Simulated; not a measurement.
**CH₆OSSi: single points with varied inputs**

Aim: run CH₆OSSi under a spread of inputs, and see what each costs and gives.

Program: an electronic-structure code, Gaussian basis. Level of theory: the settings change from run to run. These are calculated values, not measurements.

## 1. The geometry

The geometry comes from an earlier relaxation with PBE0-D4 in a triple-zeta def2 set; it is a stationary point, not always the lowest conformer.

10 atoms, charge 0, spin multiplicity 1.

Atoms are counted from 1 here; the program's logs count them from 0.

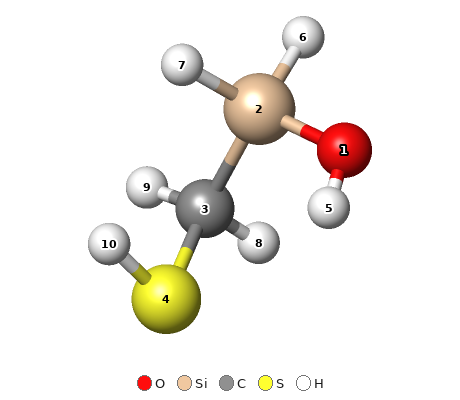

The structure; oxygen red, silicon light orange, carbon grey, sulfur yellow, hydrogen white; atoms are numbered from 1 in the order of the file.

Geometry (Å):

```
O    -1.7850    0.5531   -0.5146
Si   -0.4882    0.7553    0.4742
C     0.5582   -0.8014    0.4631
S     1.0002   -1.1965   -1.2558
H    -1.5774    0.1370   -1.3566
H    -1.0303    1.0591    1.8214
H     0.3924    1.8702    0.0214
H    -0.0376   -1.6513    0.8062
H     1.4509   -0.7480    1.0891
H     1.5999   -0.0289   -1.5456
```

## 2. revPBE0/6-31G*

This run has charge +1, multiplicity 2, atoms shaken by 0.08 Å, finite nuclei, D4 dispersion.

Contents of in.yaml:

```yaml
crystal:
  periodic: [false, false, false]
  atoms:
    - {symbol: O, position_ang: [-1.826810, 0.600681, -0.445960]}
    - {symbol: Si, position_ang: [-0.430399, 0.641939, 0.646176]}
    - {symbol: C, position_ang: [0.597296, -0.871620, 0.394749]}
    - {symbol: S, position_ang: [1.084671, -1.334806, -1.296901]}
    - {symbol: H, position_ang: [-1.597460, -0.007225, -1.338580]}
    - {symbol: H, position_ang: [-1.075074, 0.983140, 1.986565]}
    - {symbol: H, position_ang: [0.189791, 1.798271, -0.115671]}
    - {symbol: H, position_ang: [-0.058115, -1.670454, 0.834955]}
    - {symbol: H, position_ang: [1.503964, -0.619611, 1.166471]}
    - {symbol: H, position_ang: [1.618427, -0.052978, -1.603763]}
basis:
  gaussian: {orbitals: "6-31G*", nuclear_model: gaussian}
total_charge: 1
magnetization: {spin_polarized: true, initial_magnetization: 1}
hamiltonian: {xc: {name: revPBE0}, dispersion: d4}
output: {forces: true}
```

On the command line:

```
> dft run in.yaml --threads 2 --pin off --events-out ev --progress --plain --max-ram 4352MiB
```

The log of the run:

```text
Functional definition: revPBE0
  name "revPBE0"
  cite "Zhang & Yang, Phys. Rev. Lett. 80, 890 (1998) doi:10.1103/PhysRevLett.80.890"
  cite "Adamo & Barone, J. Chem. Phys. 110, 6158 (1999) doi:10.1063/1.478522"
  cite "Perdew, Burke & Ernzerhof, Phys. Rev. Lett. 77, 3865 (1996) doi:10.1103/PhysRevLett.77.3865"
  parameter a = 0.25
  parameter kappa = 1.245
  parameter beta = 0.06672455060314922
  exchange = (1 - a)*pbe_x(kappa = kappa, mu = beta*pi^2/3) + a*exact_x
  correlation = pbe_c(beta = beta)
796 factors; integrals over basis functions are off by at most 7.7e-4 eV
mean field evaluation 1: about -21866.3011 eV, gradient 5.6e1 eV
mean field evaluation 2: about -21688.2781 eV, gradient 1.3e2 eV
mean field evaluation 4: about -21877.2058 eV, gradient 1.8e1 eV
mean field evaluation 8: about -21879.4204 eV, gradient 1.8e0 eV
mean field evaluation 16: about -21879.4528 eV, gradient 2.1e-3 eV
mean field evaluation 32: about -21879.1571 eV, gradient 9.0e-1 eV
mean field -21879.45281286 eV, -804.0550604469 hartree, gradient 3.8e-5 eV, S^2 0.756019; 2 other end points of the search recorded, 0 dependent functions left out
the calculation of the forces begins
reference -21879.45284371 eV, -804.0550615805 hartree; 25, 24 occupied and 55, 56 virtual orbitals, 796 factors
Total energy: -21879.89067037 eV, -804.0711514135 hartree
Atom 0 at    -1.826810     0.600681    -0.445960 Å, force     2.045430    -2.993799    -2.175748 eV/Å
Atom 1 at    -0.430399     0.641939     0.646176 Å, force    -3.178208     2.820420    -1.674978 eV/Å
Atom 2 at     0.597296    -0.871620     0.394749 Å, force     1.724937    -1.220503     1.496672 eV/Å
Atom 3 at     1.084671    -1.334806    -1.296901 Å, force     0.213105     2.086605     1.067445 eV/Å
Atom 4 at    -1.597460    -0.007225    -1.338580 Å, force    -1.068310     2.425077     3.246532 eV/Å
Atom 5 at    -1.075074     0.983140     1.986565 Å, force     0.807020    -0.492337    -0.575655 eV/Å
Atom 6 at     0.189791     1.798271    -0.115671 Å, force     0.499577    -0.309753     0.667786 eV/Å
Atom 7 at    -0.058115    -1.670454     0.834955 Å, force     0.968642     0.122656    -0.364689 eV/Å
Atom 8 at     1.503964    -0.619611     1.166471 Å, force    -1.673423    -0.910040    -1.896691 eV/Å
Atom 9 at     1.618427    -0.052978    -1.603763 Å, force    -0.338771    -1.528326     0.209326 eV/Å
Dipole moment:     0.571631    -0.203686     0.036828 e Å
```

Run time: 3.1 s. Hardware: 2 threads of AMD EPYC 7B13, shared host.

Largest force 4.567 eV/Å, ⟨S²⟩ 0.756.

## 3. B3LYP5/aug-pcseg-2

Set apart from the defaults: density fitting with cc-pVTZ-jkfit, a grid of angular degree 11, a point charge of -1.00 e beside it.

Contents of in.yaml:

```yaml
crystal:
  periodic: [false, false, false]
  atoms:
    - {symbol: O, position_ang: [-1.785029, 0.553125, -0.514599]}
    - {symbol: Si, position_ang: [-0.488246, 0.755297, 0.474239]}
    - {symbol: C, position_ang: [0.558151, -0.801355, 0.463128]}
    - {symbol: S, position_ang: [1.000242, -1.196509, -1.255805]}
    - {symbol: H, position_ang: [-1.577377, 0.137043, -1.356555]}
    - {symbol: H, position_ang: [-1.030275, 1.059147, 1.821417]}
    - {symbol: H, position_ang: [0.392374, 1.870230, 0.021397]}
    - {symbol: H, position_ang: [-0.037628, -1.651285, 0.806188]}
    - {symbol: H, position_ang: [1.450936, -0.748013, 1.089056]}
    - {symbol: H, position_ang: [1.599852, -0.028881, -1.545564]}
basis:
  gaussian: {orbitals: aug-pcseg-2, fitting: {mean_field: cc-pVTZ-jkfit}, final_grid: {core_spheres: 5, valence_spheres: 4, degree: 11}, point_charges: [{charge: -1.00, position_ang: [6.201, 0.734, 0.539]}]}
hamiltonian: {xc: {name: B3LYP5}}
output: {forces: true}
```

Launched as before.

The log of the run:

```text
Functional definition: B3LYP5
  name "B3LYP5"
  cite "Stephens, Devlin, Chabalowski & Frisch, J. Phys. Chem. 98, 11623 (1994) doi:10.1021/j100096a001"
  cite "Becke, Phys. Rev. A 38, 3098 (1988) doi:10.1103/PhysRevA.38.3098"
  cite "Lee, Yang & Parr, Phys. Rev. B 37, 785 (1988) doi:10.1103/PhysRevB.37.785"
  cite "Vosko, Wilk & Nusair, Can. J. Phys. 58, 1200 (1980) doi:10.1139/p80-159"
  parameter a0 = 0.2
  parameter ax = 0.72
  parameter ac = 0.81
  exchange = (1 - a0 - ax)*slater_x + ax*b88_x + a0*exact_x
  correlation = (1 - ac)*vwn5_c + ac*lyp_c
580 factors; integrals over basis functions are off by at most 9.0e-1 eV
mean field evaluation 1: about -21884.3908 eV, gradient 7.4e1 eV
mean field evaluation 2: about -21865.8735 eV, gradient 1.2e2 eV
mean field evaluation 4: about -21894.7122 eV, gradient 8.7e0 eV
mean field evaluation 8: about -21894.9070 eV, gradient 1.2e0 eV
mean field evaluation 16: about -21894.9095 eV, gradient 1.0e-3 eV
mean field -21894.90946817 eV, -804.6230820525 hartree, gradient 5.7e-5 eV, S^2 0.000000; 0 other end points of the search recorded, 0 dependent functions left out
the calculation of the forces begins
reference -21894.90984784 eV, -804.6230960053 hartree; 25, 25 occupied and 305, 305 virtual orbitals, 580 factors
Total energy: -21894.90984784 eV, -804.6230960053 hartree
Atom 0 at    -1.785029     0.553125    -0.514599 Å, force    -0.539809     0.051378    -0.278890 eV/Å
Atom 1 at    -0.488246     0.755297     0.474239 Å, force     0.565900     0.089427     0.265865 eV/Å
Atom 2 at     0.558151    -0.801355     0.463128 Å, force     0.034858     0.074819     0.411731 eV/Å
Atom 3 at     1.000242    -1.196509    -1.255805 Å, force    -0.035602    -0.081911    -0.331514 eV/Å
Atom 4 at    -1.577377     0.137043    -1.356555 Å, force     0.114217    -0.015007     0.074692 eV/Å
Atom 5 at    -1.030275     1.059147     1.821417 Å, force    -0.041912    -0.008869    -0.040544 eV/Å
Atom 6 at     0.392374     1.870230     0.021397 Å, force    -0.160360    -0.067038     0.030086 eV/Å
Atom 7 at    -0.037628    -1.651285     0.806188 Å, force     0.007869    -0.025709    -0.024388 eV/Å
Atom 8 at     1.450936    -0.748013     1.089056 Å, force    -0.049324     0.030744    -0.082098 eV/Å
Atom 9 at     1.599852    -0.028881    -1.545564 Å, force     0.160639    -0.046238    -0.025444 eV/Å
Dipole moment:     0.457711    -0.022348     0.095908 e Å
```

Wall time 4.3 s (2 threads of AMD EPYC 7B13, shared host); peak memory 0.65 GiB.

Largest force 0.632 eV/Å, dipole 2.25 D.

## 4. PBEsol/ANO-RCC-VTZP

Options: high accuracy.

in.yaml, as its differences from that of step 3:

```diff
@@ -14,4 +14,4 @@
 basis:
-  gaussian: {orbitals: aug-pcseg-2, fitting: {mean_field: cc-pVTZ-jkfit}, final_grid: {core_spheres: 5, valence_spheres: 4, degree: 11}, point_charges: [{charge: -1.00, position_ang: [6.201, 0.734, 0.539]}]}
-hamiltonian: {xc: {name: B3LYP5}}
-output: {forces: true}
+  gaussian: {orbitals: ANO-RCC-VTZP}
+hamiltonian: {xc: {name: PBEsol}}
+accuracy: high
```

Launched as before.

The log of the run:

```text
Functional definition: PBEsol
  name "PBEsol"
  cite "Perdew et al., Phys. Rev. Lett. 100, 136406 (2008) doi:10.1103/PhysRevLett.100.136406"
  cite "Perdew, Burke & Ernzerhof, Phys. Rev. Lett. 77, 3865 (1996) doi:10.1103/PhysRevLett.77.3865"
  parent pbesol
  exchange = pbesol_x
  correlation = pbesol_c
4056 factors; integrals over basis functions are off by at most 3.5e-9 eV
mean field evaluation 1: about -21877.8450 eV, gradient 7.9e1 eV
mean field evaluation 2: about -21825.0049 eV, gradient 1.7e2 eV
mean field evaluation 4: about -21889.2667 eV, gradient 1.9e1 eV
mean field evaluation 8: about -21890.0528 eV, gradient 3.4e-1 eV
mean field evaluation 16: about -21890.0531 eV, gradient 4.4e-5 eV
mean field -21890.05314576 eV, -804.4446154959 hartree, gradient 9.7e-9 eV, S^2 0.000000; 0 other end points of the search recorded, 0 dependent functions left out
reference -21890.05315215 eV, -804.4446157306 hartree; 25, 25 occupied and 187, 187 virtual orbitals, 4056 factors
Total energy: -21890.05315215 eV, -804.4446157306 hartree
Relativity: scalar
```

Wall time 84 s (2 threads of AMD EPYC 7B13, shared host); peak memory 1.4 GiB.

## 5. revPBE0/cc-pVTZ-DK

Options: atoms shaken by 0.15 Å, D3(BJ) dispersion, high accuracy.

Contents of in.yaml:

```yaml
crystal:
  periodic: [false, false, false]
  atoms:
    - {symbol: O, position_ang: [-1.821858, 0.541078, -0.531243]}
    - {symbol: Si, position_ang: [-0.541873, 0.641830, 0.638988]}
    - {symbol: C, position_ang: [0.612974, -0.903969, 0.493349]}
    - {symbol: S, position_ang: [1.197053, -1.024006, -1.028504]}
    - {symbol: H, position_ang: [-1.663278, 0.101947, -1.218145]}
    - {symbol: H, position_ang: [-1.153583, 0.747070, 1.717096]}
    - {symbol: H, position_ang: [0.571124, 2.231285, -0.058860]}
    - {symbol: H, position_ang: [0.094400, -1.605706, 0.911477]}
    - {symbol: H, position_ang: [1.458270, -0.325967, 1.009957]}
    - {symbol: H, position_ang: [1.501067, 0.043984, -1.678279]}
basis:
  gaussian: {orbitals: cc-pVTZ-DK}
hamiltonian: {xc: {name: revPBE0}, dispersion: d3bj}
accuracy: high
output: {forces: true}
```

The command is unchanged.

The log of the run:

```text
Functional definition: revPBE0
  name "revPBE0"
  cite "Zhang & Yang, Phys. Rev. Lett. 80, 890 (1998) doi:10.1103/PhysRevLett.80.890"
  cite "Adamo & Barone, J. Chem. Phys. 110, 6158 (1999) doi:10.1063/1.478522"
  cite "Perdew, Burke & Ernzerhof, Phys. Rev. Lett. 77, 3865 (1996) doi:10.1103/PhysRevLett.77.3865"
  parameter a = 0.25
  parameter kappa = 1.245
  parameter beta = 0.06672455060314922
  exchange = (1 - a)*pbe_x(kappa = kappa, mu = beta*pi^2/3) + a*exact_x
  correlation = pbe_c(beta = beta)
3747 factors; integrals over basis functions are off by at most 3.9e-9 eV
mean field evaluation 1: about -21928.7630 eV, gradient 6.6e1 eV
mean field evaluation 2: about -21915.6283 eV, gradient 1.0e2 eV
mean field evaluation 4: about -21936.3966 eV, gradient 6.8e0 eV
mean field evaluation 8: about -21936.6551 eV, gradient 4.5e-1 eV
mean field evaluation 16: about -21936.6557 eV, gradient 8.0e-5 eV
mean field -21936.65574566 eV, -806.1572294537 hartree, gradient 2.8e-8 eV, S^2 0.000000; 0 other end points of the search recorded, 0 dependent functions left out
the calculation of the forces begins
reference -21936.65574918 eV, -806.1572295832 hartree; 25, 25 occupied and 187, 187 virtual orbitals, 3747 factors
Total energy: -21937.19744207 eV, -806.1771364295 hartree
Relativity: scalar
Atom 0 at    -1.821858     0.541078    -0.531243 Å, force    -0.752325     5.700509    10.453774 eV/Å
Atom 1 at    -0.541873     0.641830     0.638988 Å, force     3.085592     0.977343    -9.732451 eV/Å
Atom 2 at     0.612974    -0.903969     0.493349 Å, force     2.355384     9.920643     2.178605 eV/Å
Atom 3 at     1.197053    -1.024006    -1.028504 Å, force     1.442683    -5.258649    -5.509615 eV/Å
Atom 4 at    -1.663278     0.101947    -1.218145 Å, force     2.185812    -5.634403    -9.006075 eV/Å
Atom 5 at    -1.153583     0.747070     1.717096 Å, force    -3.331399     0.995398     6.678991 eV/Å
Atom 6 at     0.571124     2.231285    -0.058860 Å, force    -1.559792    -2.449843     1.393775 eV/Å
Atom 7 at     0.094400    -1.605706     0.911477 Å, force    -2.232018    -4.775521     2.281877 eV/Å
Atom 8 at     1.458270    -0.325967     1.009957 Å, force    -0.974963    -1.890831     0.960191 eV/Å
Atom 9 at     1.501067     0.043984    -1.678279 Å, force    -0.218974     2.415353     0.300928 eV/Å
Dipole moment:     0.068835    -0.118250     0.306191 e Å
```

It took 23 s on 2 threads of AMD EPYC 7B13, shared host; peak memory 1.3 GiB.

Largest force 11.931 eV/Å, dipole 1.61 D.

## 6. wB97M-V/aug-pcseg-2

Options: multiplicity 3.

Contents of in.yaml:

```yaml
crystal:
  periodic: [false, false, false]
  atoms:
    - {symbol: O, position_ang: [-1.785029, 0.553125, -0.514599]}
    - {symbol: Si, position_ang: [-0.488246, 0.755297, 0.474239]}
    - {symbol: C, position_ang: [0.558151, -0.801355, 0.463128]}
    - {symbol: S, position_ang: [1.000242, -1.196509, -1.255805]}
    - {symbol: H, position_ang: [-1.577377, 0.137043, -1.356555]}
    - {symbol: H, position_ang: [-1.030275, 1.059147, 1.821417]}
    - {symbol: H, position_ang: [0.392374, 1.870230, 0.021397]}
    - {symbol: H, position_ang: [-0.037628, -1.651285, 0.806188]}
    - {symbol: H, position_ang: [1.450936, -0.748013, 1.089056]}
    - {symbol: H, position_ang: [1.599852, -0.028881, -1.545564]}
basis:
  gaussian: {orbitals: aug-pcseg-2}
magnetization: {spin_polarized: true, initial_magnetization: 2}
hamiltonian: {xc: {name: wB97M-V}}
output: {forces: true}
```

Launched as before.

The log of the run:

```text
Functional definition: wB97M-V
  name "wB97M-V"
  cite "Mardirossian & Head-Gordon, J. Chem. Phys. 144, 214110 (2016) doi:10.1063/1.4952647"
  cite "Becke, J. Chem. Phys. 107, 8554 (1997) doi:10.1063/1.475007"
  cite "Vydrov & Van Voorhis, J. Chem. Phys. 133, 244103 (2010) doi:10.1063/1.3521275"
  # Of w^i u^j: cxij and so on, Table III.
  parameter omega = 0.3/bohr
  parameter cx = 0.15
  parameter cx01 = 1.007
  parameter cx10 = 0.259
  parameter css00 = 0.443
  parameter css04 = -1.437
  parameter css10 = -4.535
  parameter css20 = -3.390
  parameter css43 = 4.278
  parameter cos00 = 1.000
  parameter cos10 = 1.358
  parameter cos20 = 2.924
  parameter cos21 = -8.812
  parameter cos60 = -1.390
  parameter cos61 = 9.142
  parameter b = 6.0
  parameter c = 0.01
  gx(w, u) = 1 - cx + cx01*u + cx10*w
  gss(w, u) = css00 + css04*u^4 + css10*w + css20*w^2 + css43*w^4*u^3
  gos(w, u) = cos00 + cos10*w + (cos20 + cos21*u)*w^2 + (cos60 + cos61*u)*w^6
  exchange = spin_sum(e_x_unif_sr(omega)*gx(b97_w, b97_u_x)) + cx*exact_x_sr(omega) + exact_x_lr(omega)
  correlation = spin_sum(e_c_pw_mod_same_spin*gss(b97_w, b97_u_same))
      + integral(e_c_pw_mod_opposite_spin*gos(b97_w_opposite, b97_u_opposite)) + vv10(b, c)
1436 factors; their error is unknown
615 factors; integrals over basis functions are off by at most 2.7e-5 eV
mean field evaluation 1: about -21883.2592 eV, gradient 4.2e1 eV
mean field evaluation 2: about -21882.2505 eV, gradient 4.6e1 eV
mean field evaluation 4: about -21890.3701 eV, gradient 2.3e0 eV
mean field evaluation 8: about -21890.4872 eV, gradient 2.9e-1 eV
mean field evaluation 16: about -21890.5568 eV, gradient 4.4e-2 eV
mean field evaluation 32: about -21890.5570 eV, gradient 7.6e-5 eV
mean field -21890.55700491 eV, -804.4631319778 hartree, gradient 2.7e-6 eV, S^2 2.004102; 4 other end points of the search recorded, 0 dependent functions left out
the calculation of the forces begins
reference -21890.55708745 eV, -804.4631350113 hartree; 26, 24 occupied and 304, 306 virtual orbitals, 1436 factors
Total energy: -21890.55708745 eV, -804.4631350113 hartree
Atom 0 at    -1.785029     0.553125    -0.514599 Å, force     0.043486    -0.261869    -0.381496 eV/Å
Atom 1 at    -0.488246     0.755297     0.474239 Å, force     0.259633     0.879338     0.690725 eV/Å
Atom 2 at     0.558151    -0.801355     0.463128 Å, force    -0.199026     0.326464     1.060555 eV/Å
Atom 3 at     1.000242    -1.196509    -1.255805 Å, force    -0.783128    -3.355453    -1.913889 eV/Å
Atom 4 at    -1.577377     0.137043    -1.356555 Å, force    -0.302228     0.119099     0.057891 eV/Å
Atom 5 at    -1.030275     1.059147     1.821417 Å, force     0.072360    -0.065674    -0.210632 eV/Å
Atom 6 at     0.392374     1.870230     0.021397 Å, force    -0.194984    -0.154853     0.032076 eV/Å
Atom 7 at    -0.037628    -1.651285     0.806188 Å, force     0.137348     0.015536    -0.220482 eV/Å
Atom 8 at     1.450936    -0.748013     1.089056 Å, force     0.166077     0.436020     0.000708 eV/Å
Atom 9 at     1.599852    -0.028881    -1.545564 Å, force     0.800463     2.061392     0.884544 eV/Å
Dipole moment:     0.161591    -0.057542     0.005172 e Å
```

Wall time 4.6 min (2 threads of AMD EPYC 7B13, shared host); peak memory 1.8 GiB.

Largest force 3.941 eV/Å, dipole 0.82 D, ⟨S²⟩ 2.004.

## 7. wB97X-V/6-31++G**

Set apart from the defaults: charge +1, multiplicity 2, atoms shaken by 0.03 Å, density fitting with def2-universal-jkfit, a point charge of 0.50 e beside it.

Contents of in.yaml:

```yaml
crystal:
  periodic: [false, false, false]
  atoms:
    - {symbol: O, position_ang: [-1.784036, 0.578347, -0.540288]}
    - {symbol: Si, position_ang: [-0.481087, 0.775872, 0.470214]}
    - {symbol: C, position_ang: [0.521098, -0.785925, 0.455220]}
    - {symbol: S, position_ang: [1.003049, -1.135269, -1.274881]}
    - {symbol: H, position_ang: [-1.568398, 0.125450, -1.363948]}
    - {symbol: H, position_ang: [-1.035279, 1.031193, 1.830282]}
    - {symbol: H, position_ang: [0.408062, 1.883106, 0.068102]}
    - {symbol: H, position_ang: [-0.087192, -1.691792, 0.783833]}
    - {symbol: H, position_ang: [1.427195, -0.786848, 1.116158]}
    - {symbol: H, position_ang: [1.591790, 0.014399, -1.502147]}
basis:
  gaussian: {orbitals: "6-31++G**", fitting: {mean_field: def2-universal-jkfit}, point_charges: [{charge: 0.50, position_ang: [6.227, -0.167, 0.363]}]}
total_charge: 1
magnetization: {spin_polarized: true, initial_magnetization: 1}
hamiltonian: {xc: {name: wB97X-V}}
output: {forces: true}
```

The command is unchanged.

The log of the run:

```text
Functional definition: wB97X-V
  name "wB97X-V"
  cite "Mardirossian & Head-Gordon, Phys. Chem. Chem. Phys. 16, 9904 (2014) doi:10.1039/C3CP54374A"
  cite "Becke, J. Chem. Phys. 107, 8554 (1997) doi:10.1063/1.475007"
  cite "Vydrov & Van Voorhis, J. Chem. Phys. 133, 244103 (2010) doi:10.1063/1.3521275"
  parameter omega = 0.3/bohr
  parameter cx = 0.167
  parameter cx1 = 0.603
  parameter cx2 = 1.194
  parameter css0 = 0.556
  parameter css1 = -0.257
  parameter cos0 = 1.219
  parameter cos1 = -1.850
  parameter b = 6.0
  parameter c = 0.01
  exchange = spin_sum(e_x_unif_sr(omega)*poly(b97_u_x, 1 - cx, cx1, cx2)) + cx*exact_x_sr(omega) + exact_x_lr(omega)
  correlation = spin_sum(e_c_pw_same_spin*poly(b97_u_same, css0, css1))
      + integral(e_c_pw_opposite_spin*poly(b97_u_opposite, cos0, cos1)) + vv10(b, c)
516 factors; integrals over basis functions are off by at most 3.3e-1 eV
516 factors; integrals over basis functions are off by at most 3.3e-5 eV
mean field evaluation 1: about -21869.7216 eV, gradient 5.3e1 eV
mean field evaluation 2: about -21853.8996 eV, gradient 7.6e1 eV
mean field evaluation 4: about -21880.3403 eV, gradient 5.3e0 eV
mean field evaluation 8: about -21880.5159 eV, gradient 1.4e-1 eV
mean field evaluation 16: about -21880.5168 eV, gradient 9.2e-4 eV
mean field -21880.51684711 eV, -804.0941629843 hartree, gradient 7.1e-5 eV, S^2 0.754000; 0 other end points of the search recorded, 0 dependent functions left out
the calculation of the forces begins
reference -21880.51684277 eV, -804.0941628248 hartree; 25, 24 occupied and 95, 96 virtual orbitals, 516 factors
Total energy: -21880.51684277 eV, -804.0941628248 hartree
Atom 0 at    -1.784036     0.578347    -0.540288 Å, force     0.906075    -0.441244     0.032459 eV/Å
Atom 1 at    -0.481087     0.775872     0.470214 Å, force    -2.081101     2.385882     0.876905 eV/Å
Atom 2 at     0.521098    -0.785925     0.455220 Å, force     0.985989    -3.426507    -0.573661 eV/Å
Atom 3 at     1.003049    -1.135269    -1.274881 Å, force    -0.866817    -0.848038     1.453625 eV/Å
Atom 4 at    -1.568398     0.125450    -1.363948 Å, force    -0.656026     0.208149    -0.289991 eV/Å
Atom 5 at    -1.035279     1.031193     1.830282 Å, force     0.326880    -0.314965    -0.197865 eV/Å
Atom 6 at     0.408062     1.883106     0.068102 Å, force     0.304318    -0.137075    -0.239945 eV/Å
Atom 7 at    -0.087192    -1.691792     0.783833 Å, force     0.558949     1.034941    -0.422711 eV/Å
Atom 8 at     1.427195    -0.786848     1.116158 Å, force    -0.438324     0.494706    -0.422852 eV/Å
Atom 9 at     1.591790     0.014399    -1.502147 Å, force     0.742077     1.023623    -0.255277 eV/Å
Dipole moment:     0.897411    -0.525477    -0.224760 e Å
```

It took 10 s on 2 threads of AMD EPYC 7B13, shared host.

Largest force 3.611 eV/Å, ⟨S²⟩ 0.754.

(Part 1 of 2 ends here.)
